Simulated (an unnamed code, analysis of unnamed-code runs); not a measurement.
# The substitutional impurity Be_B in BP (F-43m) at charge −1, part 2 of 2

How does the lattice of BP (F-43m) respond to Be_B at charge −1, and which states lie at the filling edge? The model is a cell of 64 host atoms with 1 B taken out and 1 Be put in.

unnamed code; plane-wave PAW DFT, r2SCAN; relaxation and single points of a defect supercell at fixed charge in a uniform background.

So far: The starting structure; Relaxation, r2SCAN.

## (3) Single point

Level of this step: plane-wave PAW DFT, r2SCAN; single point of a charged defect supercell on the structure relaxed with r2SCAN (unnamed code).

The relaxed structure is kept and the sampling changed to a 2×2×2 shifted mesh. This run also reports how far each state near the gap is spread.

The sampling is now a 2×2×2 shifted mesh.

File qm1.point/input.yaml:

```yaml
crystal:
  checkpoint: "../qm1.relax_smeared.run"
  host: checkpoint
total_charge: -1
basis:
  ecutwfc: 500
  xc_grid: 2
hamiltonian:
  xc: r2scan
kpoints:
  mp_grid: { grid: [2, 2, 2], shift: [0.5, 0.5, 0.5] }
scf:
  occupations: { method: fermi_dirac, width: 0.01 }
  max_iter: 80
output:
  forces: true
  eigenvalues: true
  charged_corrections:
    epsilon: 9.3
    static_epsilon: 9.45
    defect_position: [0.5, 0.5, 0.5]
  eigenstates: { localisation: true }
  populations: true
  band_densities: [{ bands: [v1, v1] }, { bands: [c1, c1] }]
  write_density: true
  write_potential: true
  volumetric_format: npy
checkpoint:
  read: "../qm1.relax_smeared.run"
  write: "../qm1.point.run"
  compress: false
  write_wavefunctions: false
  write_every: 100000
```

Launch:

```
$ dft run input.yaml --threads 4 --pin off --max-ram 7536MiB --backend cpu --events-out ev --progress --plain --runs-dir out
```

Numbers of over 12 decimals in the logs are rounded to 6 here.

The program printed:

```text
[...]
Warning: the atoms were moved onto the symmetric positions of the space group found under crystal.symmetry.tolerance 1.0e-5 (fractional; [...]
Warning: at least one further symmetry operation maps every atom of the structure, as the run holds it, onto an atom to within 2.06e-5 (fractional), and is not used: no operation is sought that the atoms, as the run holds them, miss by more than 2.00e-5, [...]
Warning: 12 further operations each map every atom onto an atom to within the bar at which the run's group was sought, crystal.symmetry.tolerance = 1.0e-5 (fractional) or twice it, and were not used: together with those that the run uses (3 unitary) they do [...]
Warning: checkpoint.read: the run can stay near the saved state's solution: 59 site(s) moved relative to the saved geometry (max |Δs| = 4.653e-6 fractional); [...]
crystal.checkpoint: the structure is that of <dir>, a `relax` run, at its step 5: its result, under r2scan at a charge of -1 e; 64 atoms read, 0 with a starting moment; crystal.structure_sha256 for this input is
[...]
Crystal: 64 atoms, lattice volume = 746.836 Å³
Basis set: ecut = 500 eV, 18949 PW (Γ), exchange–correlation on 144×144×144 points (8 copies of the dense FFT grid, shifted against one another)
Bands: 192, of which v1, the nominal top of the filled ones, is band 128 counted from 1 (127 counted from 0)
Symmetry: 3 space group operations
[...]
k-points: 2 of 8 (time reversal used)
[...]
SCF iter   6: F=-29260.165763 eV  HF=-29260.165763 eV  |F-HF|=1.93e-8  |Δ(HF+E_count)|=   1.39e-7  Δρ=1.67e-6  dr2=3.42e-8  dr2_τ=2.95e-9  ethr=3.91e-11  ⟨swp⟩=19.5  Hψ=3063  notcnv=0
SCF 1 converged in 6 iterations: F = -29260.165763 eV  dr2 = 3.42e-8
[...]
SCF converged after 6 iterations
Free energy (F): -29260.165763 eV
[...]
Internal energy: -29260.165763 eV  (E = F + TS)
E sigma→0 (E₀):  -29260.165763 eV
Fermi energy:    10.010083 eV
[...]
--- Forces (eV/Å), atoms counted from 1 ---
  atom   1  B      0.00020289    -0.00020289     0.00020289
  atom   2  B      0.00287966     0.01227698    -0.01277628
  [... 5 atoms left out ...]
  atom   8  P      0.07627599     0.07665543    -0.07624303
  [... 3 atoms left out ...]
  atom  12  B      0.00557143     0.01710668    -0.00573599
  [... 18 atoms left out ...]
  atom  31  P      0.07669524    -0.07669524     0.07669524
  [... 2 atoms left out ...]
  atom  34  B      0.01710256     0.00596221    -0.00617036
  [... 7 atoms left out ...]
  atom  42  B     -0.01737099    -0.00613350    -0.00645718
  [... 1 atom left out ...]
  atom  44  B     -0.00617036    -0.01710256    -0.00596221
  [... 1 atom left out ...]
  atom  46  P     -0.07624303    -0.07627599    -0.07665543
  [... 4 atoms left out ...]
  atom  51  B     -0.00596221     0.00617036     0.01710256
  [... 1 atom left out ...]
  atom  53  P     -0.07665543     0.07624303     0.07627599
  [... 3 atoms left out ...]
  atom  57  Be     0.00014698    -0.00014698     0.00014698
  [... 7 atoms left out ...]
  max |Σ_I F_I| component: 8.98e-4 eV/Å
--- Charged-cell corrections in eV (Makov–Payne, q = -1.000 e, ε = 9.300 of the electrons, 9.450 with the ions) ---
[...]
E_corr1          = +0.242104  (monopole, q²α_M/2εL)
  F Makov-Payne    = n/a  (the rows are of the electrons' constant alone; dft place-levels tells what screens the charge)
[...]
--- Band table (eV) ---
[...]
--- Löwdin populations: 64 sites ---
  site symbol       q [e]
     0      B      3.6961
     1      B      3.6960
  [... 5 atoms left out ...]
     7      P      4.7855
  [... 3 atoms left out ...]
    11      B      3.6961
  [... 18 atoms left out ...]
    30      P      4.7855
  [... 2 atoms left out ...]
    33      B      3.6961
  [... 7 atoms left out ...]
    41      B      3.6961
  [... 1 atom left out ...]
    43      B      3.6961
  [... 1 atom left out ...]
    45      P      4.7855
  [... 4 atoms left out ...]
    50      B      3.6961
  [... 1 atom left out ...]
    52      P      4.7855
  [... 3 atoms left out ...]
    56     Be      0.6021
  [... 7 atoms left out ...]
  spilling = 0.009741 (of n_electrons = 256.000000)
--- Band densities, each state counted as filled ---
  window                                       electrons  max residual (eV)  cut levels
  bands: [v1, v1]                               2.000000             1.5e-9           2
  bands: [c1, c1]                               2.000000             2.0e-4           2
```

The job ended after 29 s (4 threads of Arm Neoverse V2, shared host; peak memory 2.2 GiB).

Under r2SCAN at a 2×2×2 shifted mesh the largest force component on this structure is 0.08 eV/Å.

From eigenstates.tsv, first k-point; energies on the run's zero. The participation number counts the atoms that a state is spread over, of 64; bands count from 0.

```
spin  band  energy (eV)  occupation  participation  largest share on  share
both   122        7.964        2.00           55.2                B9   0.02
both   123        8.012        2.00           16.8                P8   0.18
both   124        8.226        2.00           45.4              Be57   0.05
both   125        8.226        2.00           45.4               P31   0.05
both   126        8.917        2.00           43.7               P46   0.06
both   127        8.917        2.00           43.7               P31   0.07
both   128       11.103        0.00           60.9                B3   0.02
both   129       11.103        0.00           60.9                B2   0.02
both   130       11.173        0.00           60.1                B1   0.03
both   131       11.622        0.00           63.0               P63   0.02
both   132       11.622        0.00           63.0               P61   0.02
```

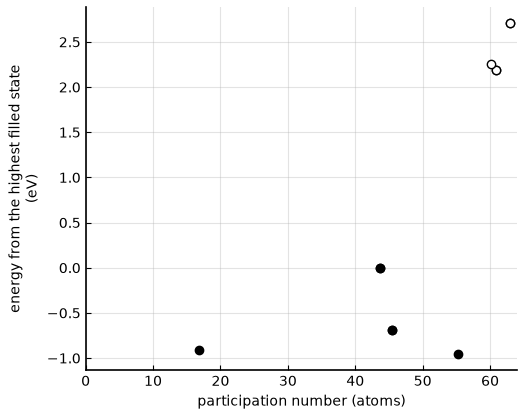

States next to the filling edge at the first k-point: energy against spread. Filled marks are occupied, open marks empty.

Under r2SCAN at the first k-point of a 2×2×2 shifted mesh, the highest filled state is spread over 44 of 64 atoms, and the lowest empty one, 2.19 eV above it, is spread over 61 of 64 atoms.

Valence electrons by atom (Löwdin), nearest atoms first, with the excess over far atoms of the same element, which can also hold differences between inequivalent host sites (the log counts sites from 0):

| atom | distance from the centre (Å) | electrons | excess |
| --- | --- | --- | --- |
| Be57 | 0.00 | 0.602 | - |
| P8 | 2.04 | 4.785 | 0.534 |
| P46 | 2.04 | 4.785 | 0.534 |
| P53 | 2.04 | 4.785 | 0.534 |
| P31 | 2.04 | 4.785 | 0.534 |
| B34 | 3.23 | 3.696 | -0.005 |
| B44 | 3.23 | 3.696 | -0.005 |
| B51 | 3.23 | 3.696 | -0.005 |

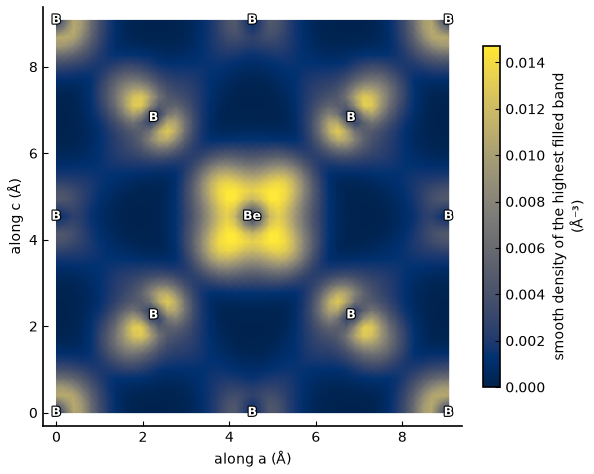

Smooth density of the highest filled band in the ac plane at fractional y = 0.500, through the centre, with atoms of B and Be within 0.45 Å of it.

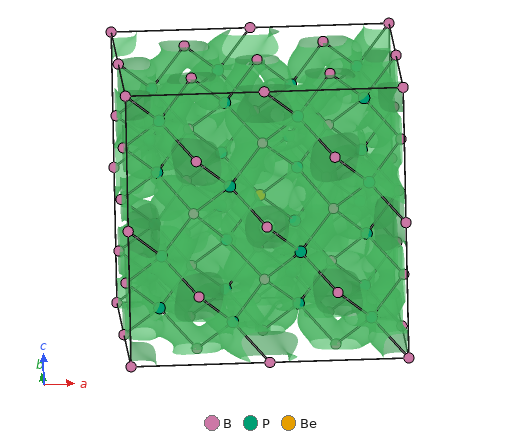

Surface of smooth density of the highest filled band = 0.0033 Å⁻³, which holds about 70 % of the integral of its size. Bonds to atoms that aren't drawn are left out.

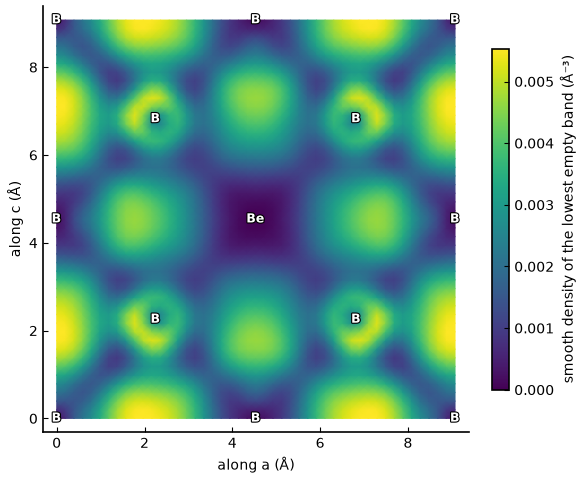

Smooth density of the lowest empty band in the ac plane at fractional y = 0.500, through the centre, with atoms of B and Be within 0.45 Å of it.

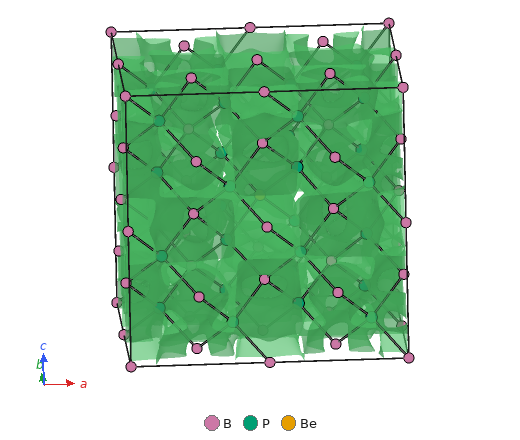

Surface of smooth density of the lowest empty band = 0.0024 Å⁻³, which holds about 70 % of the integral of its size. Bonds to atoms that aren't drawn are left out.

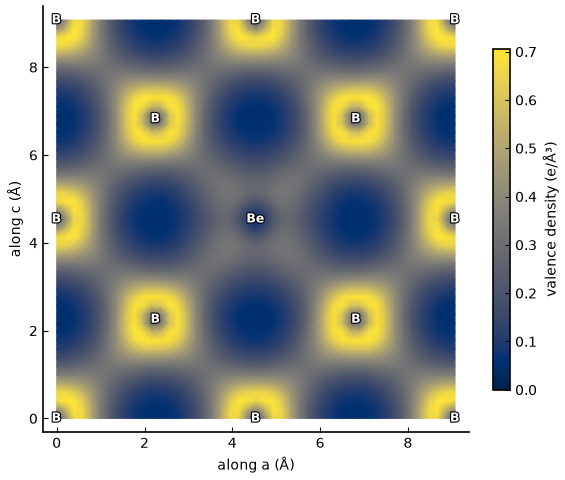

Valence density in the ac plane at fractional y = 0.500, through the centre, with atoms of B and Be within 0.45 Å of it. It is the smooth field of the valence electrons, not physical close to the nuclei.

## (4) A twin run

The first relaxation is repeated from undisplaced atoms, with a change in its input.

File qm1.try0/input.yaml:

```yaml
crystal:
  lattice:
    - [9.07280782, 0.0, 0.0]
    - [0.0, 0.0, -9.07280782]
    - [0.0, 9.07280782, 0.0]
  atoms:
    - { symbol: B, position: [0.0, 0.0, 0.0] }
    - { symbol: B, position: [0.0, 0.25, 0.25] }
[... 5 atom lines left out ...]
    - { symbol: P, position: [0.375, 0.375, 0.375] }
[... 3 atom lines left out ...]
    - { symbol: B, position: [0.25, 0.25, 0.5] }
[... 6 atom lines left out ...]
    - { symbol: B, position: [0.25, 0.5, 0.25] }
[... 11 atom lines left out ...]
    - { symbol: P, position: [0.375, 0.625, 0.625] }
[... 2 atom lines left out ...]
    - { symbol: B, position: [0.5, 0.25, 0.25] }
[... 7 atom lines left out ...]
    - { symbol: B, position: [0.5, 0.25, 0.75] }
[... 3 atom lines left out ...]
    - { symbol: P, position: [0.625, 0.375, 0.625] }
[... 6 atom lines left out ...]
    - { symbol: P, position: [0.625, 0.625, 0.375] }
[... 3 atom lines left out ...]
    - { symbol: Be, position: [0.5, 0.5, 0.5] }
    - { symbol: B, position: [0.5, 0.75, 0.75] }
    - { symbol: B, position: [0.75, 0.5, 0.75] }
    - { symbol: B, position: [0.75, 0.75, 0.5] }
[... 3 atom lines left out ...]
    - { symbol: P, position: [0.875, 0.875, 0.875] }
  host:
    repeats: [2, 2, 2]
    atoms:
      - { symbol: B, position: [0.0, 0.0, 0.0] }
      - { symbol: B, position: [0.0, 0.5, 0.5] }
      # ... 6 more atoms of the perfect host
total_charge: -1
basis:
  ecutwfc: 500
  xc_grid: 2
hamiltonian:
  xc: r2scan
kpoints:
  mp_grid: { grid: [1, 1, 1] }
scf:
  occupations: { method: fermi_dirac, width: 0.01 }
  max_iter: 80
output:
  forces: true
  charged_corrections:
    epsilon: 9.3
    static_epsilon: 9.45
    defect_position: [0.5, 0.5, 0.5]
relax:
  f_tol: 0.01
  max_steps: 40
  escape_saddle: false
```

The program printed:

```text
[...]
Crystal: 64 atoms, lattice volume = 746.836 Å³
Basis set: ecut = 500 eV, 18949 PW (Γ), exchange–correlation on 144×144×144 points (8 copies of the dense FFT grid, shifted against one another)
Bands: 192, of which v1, the nominal top of the filled ones, is band 128 counted from 1 (127 counted from 0)
Symmetry: 24 space group operations
[...]
k-points: 1
[...]
SCF iter   1: F=—  HF=-29251.659269 eV  |F-HF|=—  |Δ(HF+E_count)|=         —  Δρ=5.66e-3  dr2=1.60e-1  dr2_τ=4.53e0  ethr=1.77e-3  ⟨swp⟩=8.0  Hψ=1027  notcnv=0  defer=31
[...]
SCF iter   3: F=—  HF=-29252.975203 eV  |F-HF|=—  |Δ(HF+E_count)|=   9.94e-3  Δρ=5.30e-4  dr2=2.24e-3  dr2_τ=8.05e-4  ethr=2.43e-5  ⟨swp⟩=4.0  Hψ=251  notcnv=0  defer=14
automatic band count: iteration 3 solves 148 bands in place of 192: the levels show a gap, and the empty bands left out lie too high to hold charge; the band table lists the bands solved (type scf.n_extra_bands for more)
SCF iter   4: F=—  HF=-29252.975821 eV  |F-HF|=—  |Δ(HF+E_count)|=   6.18e-4  Δρ=2.30e-4  dr2=2.61e-4  dr2_τ=2.69e-5  ethr=8.76e-7  ⟨swp⟩=2.0  Hψ=230  notcnv=0  defer=14
[...]
SCF iter   6: F=-29252.975869 eV  HF=-29252.975869 eV  |F-HF|=1.29e-7  |Δ(HF+E_count)|=   3.76e-6  Δρ=1.02e-5  dr2=5.76e-7  dr2_τ=6.81e-8  ethr=9.77e-10  ⟨swp⟩=5.0  Hψ=539  notcnv=0
SCF 1 converged in 6 iterations: F = -29252.975869 eV  dr2 = 5.76e-7
[...]
relax step   1: F+E_penalty+E_count = -29252.97586875 eV  Δ(F+E_penalty+E_count) = +0.000e0 eV  max|allowed force component| = 8.231e-1 eV/Å  Δτ_max = 0.0000 Å  (6 SCF iters, dr2 threshold 2.50e-6 eV, accepted)
[...]
relax step   2: F+E_penalty+E_count = -29253.19216169 eV  Δ(F+E_penalty+E_count) = -2.163e-1 eV  max|allowed force component| = 3.214e-1 eV/Å  Δτ_max = 0.0476 Å  (4 SCF iters, dr2 threshold 4.23e-5 eV, accepted)
[...]
relax step   5: F+E_penalty+E_count = -29253.23611761 eV  Δ(F+E_penalty+E_count) = -1.652e-8 eV  max|allowed force component| = 7.163e-3 eV/Å  Δτ_max = 0.0000 Å  (2 SCF iters, accepted)
NSCF: frozen V_eff on 1 k-points
[...]
SCF 6 converged in 2 iterations: F = -29253.236118 eV  dr2 = 2.10e-8
[...]
SCF converged after 2 iterations
Free energy (F): -29253.236118 eV
[...]
Internal energy: -29253.236118 eV  (E = F + TS)
E sigma→0 (E₀):  -29253.236118 eV
Fermi energy:    10.057385 eV
[...]
--- Forces (eV/Å), atoms counted from 1 ---
  atom   1  B     -0.00000000     0.00000000     0.00000000
  atom   2  B      0.00004222    -0.00112991     0.00112991
  [... 5 atoms left out ...]
  atom   8  P     -0.00054977    -0.00054977     0.00054977
  [... 3 atoms left out ...]
  atom  12  B     -0.00054511     0.00195824     0.00054511
  [... 6 atoms left out ...]
  atom  19  B     -0.00054511    -0.00054511    -0.00195824
  [... 7 atoms left out ...]
  atom  27  B     -0.00054511     0.00054511     0.00195824
  [... 3 atoms left out ...]
  atom  31  P     -0.00054977     0.00054977    -0.00054977
  [... 10 atoms left out ...]
  atom  42  B     -0.00195824     0.00054511     0.00054511
  [... 1 atom left out ...]
  atom  44  B      0.00054511    -0.00195824     0.00054511
  [... 1 atom left out ...]
  atom  46  P      0.00054977     0.00054977     0.00054977
  [... 6 atoms left out ...]
  atom  53  P      0.00054977    -0.00054977    -0.00054977
  [... 3 atoms left out ...]
  atom  57  Be     0.00000000    -0.00000000    -0.00000000
[...]
max |Σ_I F_I| component: 4.34e-18 eV/Å
--- Charged-cell corrections in eV (Makov–Payne, q = -1.000 e, ε = 9.450) ---
[...]
E_corr1          = +0.238261  (monopole, q²α_M/2εL)
[...]
--- Band table (eV) ---
[...]
--- Relaxed structure (5 steps of the walk, 5 accepted, 0 SCFs on fresh bases) ---
  F+E_penalty+E_count = -29253.23611761 eV   max|allowed force component| = 7.163e-3 eV/Å
  atoms:
    - { symbol: B, position: [0, 0, 0] }
    - { symbol: B, position: [-0.000133, 0.250127, 0.250127] }
[...]
- { symbol: P, position: [0.370168, 0.370168, 0.370168] }
[...]
- { symbol: B, position: [0.248285, 0.248285, 0.498568] }
[...]
- { symbol: B, position: [0.248285, 0.498568, 0.248285] }
[...]
- { symbol: B, position: [0.248285, 0.501432, 0.751715] }
[...]
- { symbol: P, position: [0.370168, 0.629832, 0.629832] }
    [... 10 atoms left out ...]
    - { symbol: B, position: [0.501432, 0.248285, 0.751715] }
    [... 1 atom left out ...]
    - { symbol: B, position: [0.751715, 0.248285, 0.501432] }
    [... 1 atom left out ...]
    - { symbol: P, position: [0.629832, 0.370168, 0.629832] }
    [... 6 atoms left out ...]
    - { symbol: P, position: [0.629832, 0.629832, 0.370168] }
    [... 3 atoms left out ...]
    - { symbol: Be, position: [0.5, 0.5, 0.5] }
    [... 7 atoms left out ...]
```

The job ended after 20 s (4 threads; peak memory 1 GiB; 75 s of CPU time).

The change under test: symmetric start. Keys that steer the run, such as step limits, occupations and the start, can differ too, as the input shows.

The steps of the relaxation:

| step | energy less that of the first step (eV) | largest force component (eV/Å) |
| --- | --- | --- |
| 1 | 0.0000 | 0.8231 |
| 2 | -0.2163 | 0.3214 |
| 3 | -0.2582 | 0.0682 |
| 4 | -0.2602 | 0.0072 |
| 5 | -0.2602 | 0.0072 |

The run keeps the 24 symmetry operations that it works with, so distortions that break them were not tested.

The atoms that moved most (Å):

| atom | dx | dy | dz | length |
| --- | --- | --- | --- | --- |
| P31 | -0.044 | 0.044 | -0.044 | 0.076 |
| P46 | 0.044 | 0.044 | 0.044 | 0.076 |
| P53 | 0.044 | -0.044 | -0.044 | 0.076 |
| P8 | -0.044 | -0.044 | 0.044 | 0.076 |
| B42 | 0.013 | 0.016 | 0.016 | 0.026 |
| B44 | 0.016 | 0.013 | 0.016 | 0.026 |
| B28 | -0.016 | 0.013 | -0.016 | 0.026 |
| B27 | -0.016 | 0.016 | -0.013 | 0.026 |

With the change (symmetric start) the relaxation ends 0.000 eV above the first, level with it.

From the caveats of place-levels on the r2SCAN run of this state at a 2×2×2 shifted mesh, each cut to its opening words:

- charge −1: how wide its charge is, is not read beside other atoms or cores, and a band state would take no correction
- charge −1: its alignment with the host at atomic sites is doubtful: the mean over the far sites moves by -0.0545 eV from their farther parts to their nearer, more than [...]

The relaxation ends 4.1 meV an atom lower, with a largest force component of 0.0072 eV/Å.

## (5) What came out

| Item | Value |
| --- | --- |
| charge | −1 |
| total moment | none, the run has no spin polarisation |
| energy gained in the first finished relaxation of this state as set up | 2.03 eV, from the randomly displaced start |
| largest displacement from the ideal sites | 0.08 Å |
| neighbours of Be57 | P 2.04, P 2.04, P 2.04, P 2.04, B 3.23, B 3.23, B 3.23, B 3.23, B 3.23, B 3.23, B 3.23, B 3.23, B 3.23, B 3.23 Å |
| move of Be57 off its site | 0.00 Å |
| highest filled state at the first k-point | spread over 44 of 64 atoms |
| lowest empty state at the first k-point | 2.19 eV above it, spread over 61 of 64 atoms |

**Reading.** At charge −1 the cell relaxes by 2.03 eV from its start (a figure that depends in part on that start) in its first finished relaxation; after the last one (r2SCAN) atoms stand up to 0.08 Å from the ideal sites; at the first k-point the highest filled state is spread over 44 of 64 atoms and the lowest empty one lies 2.19 eV above it. place-levels (r2SCAN) holds charge −1 at 0 μB, and puts (0/−1) at -0.07 eV (with band filling) above the valence top, with a gap of 1.41 eV. The energy fell by 2.033 eV from the randomly displaced start; against the sites as typed, P31 ends farthest off, by 0.08 Å, once the mean shift is taken out. Against a neutral run at the same places, place-levels reads the difference in charge as wide (2.99 Å where it is widest against the cell, wide from 1.57 Å); the carrier so read can be that of either run. With the change (symmetric start) the relaxation ends 0.000 eV above the first, level with it. Limits: r2SCAN makes the gap too small and tends to spread out bound carriers.

[Logs are printed without paths, hosts, clocks, repeated set-up lines and the standing remarks that a program may print on its own settings, such as how far it seeks lower states.]

[Hosts, paths, dates, database ids (printed as entryN), source tags and the programs' standing remarks are cut or masked in the printed files.]

[A defect's name tells the site on which it was built; relaxed atoms can leave that site.]

[For some hosts the program warned that the k-mesh of the response run may be too coarse for force constants and the static dielectric constant; such warnings are not shown here.]
